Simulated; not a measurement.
# Lattice vibrations of LaBi along high-symmetry lines

LaBi (space group Fm3̄m, No. 225), a = 6.557 Å. The plot shows phonons computed with PBEsol from force constants that density-functional perturbation theory gave on 4 × 4 × 4 wavevectors (a plane-wave cutoff of 420 eV and 12 × 12 × 12 k-points), at the computed lattice constants.

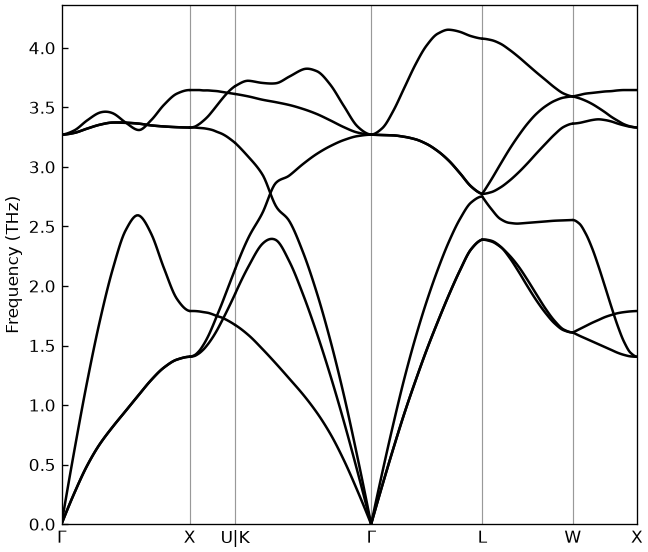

Six branches are drawn, three for each of the two atoms of the primitive cell. The slopes of the acoustic branches next to Γ give speeds of sound towards X of 1.7 km/s for the two transverse waves and 4.1 km/s for the longitudinal one. Along Γ–X, for example, the two lowest branches coincide: they are the transverse acoustic pair, which reaches 1.41 THz at X.

| point | frequencies (THz) |
| --- | --- |
| Γ | 0.00 (3×), 3.27 (3×) |
| X | 1.41 (2×), 1.79, 3.33 (2×), 3.65 |
| U, K | 1.67, 1.93, 2.14, 3.20, 3.61, 3.68 |
| L | 2.39 (2×), 2.75, 2.77 (2×), 4.08 |
| W | 1.61 (2×), 2.55, 3.36, 3.59 (2×) |

The run (DFPT phonons, PBEsol, LaBi, 2 atoms, k-mesh 12×12×12, cutoff 420 eV, q-mesh 4×4×4) took 7 min on 4 threads of Arm Neoverse V2, shared host.
